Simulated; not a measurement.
# How the atoms sit in TlInTe₂

TlInTe₂ in the tetragonal space group I4/mcm, a = 8.173 Å and c = 7.022 Å. This is the relaxed structure, by PBEsol with D3(BJ) dispersion.

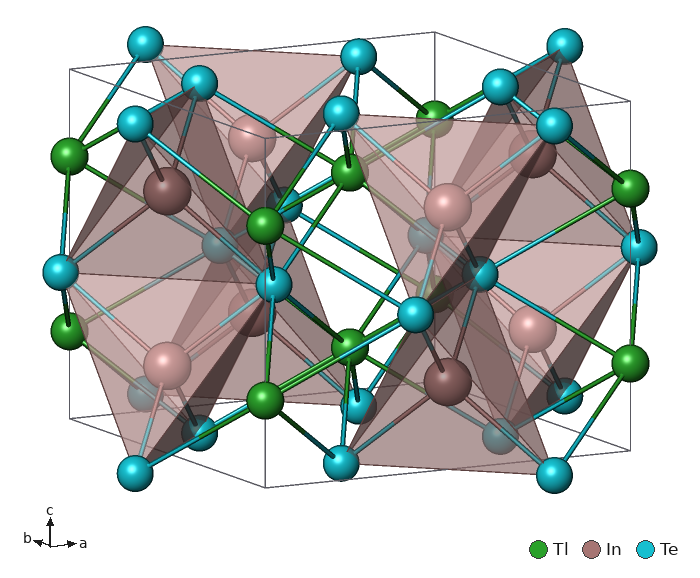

The In atoms sit inside the shaded polyhedra. The frame is the conventional cell. Atoms beyond the cell are drawn where they complete the neighbours of those inside.

Around each Tl lie eight Te, 3.45 Å away. Each In has four Te neighbours, 2.81 Å away, at the corners of a tetrahedron. The InTe₄ tetrahedra share edges with one another. Each Te is bound to two In and four Tl. The bonds link all atoms into one three-dimensional net.

The conventional cell holds 4 formula units in 469.0 Å³, which makes a density of 8.13 g/cm³. The relaxed cell's volume is 9.2 % smaller than the measured one.

Cost of the run (cell relaxation, PBEsol-D3(BJ), TlInTe2, 8 atoms, k-mesh 6×6×6, cutoff 420 eV): 24 s of wall time on 4 threads of Arm Neoverse V2, shared host.
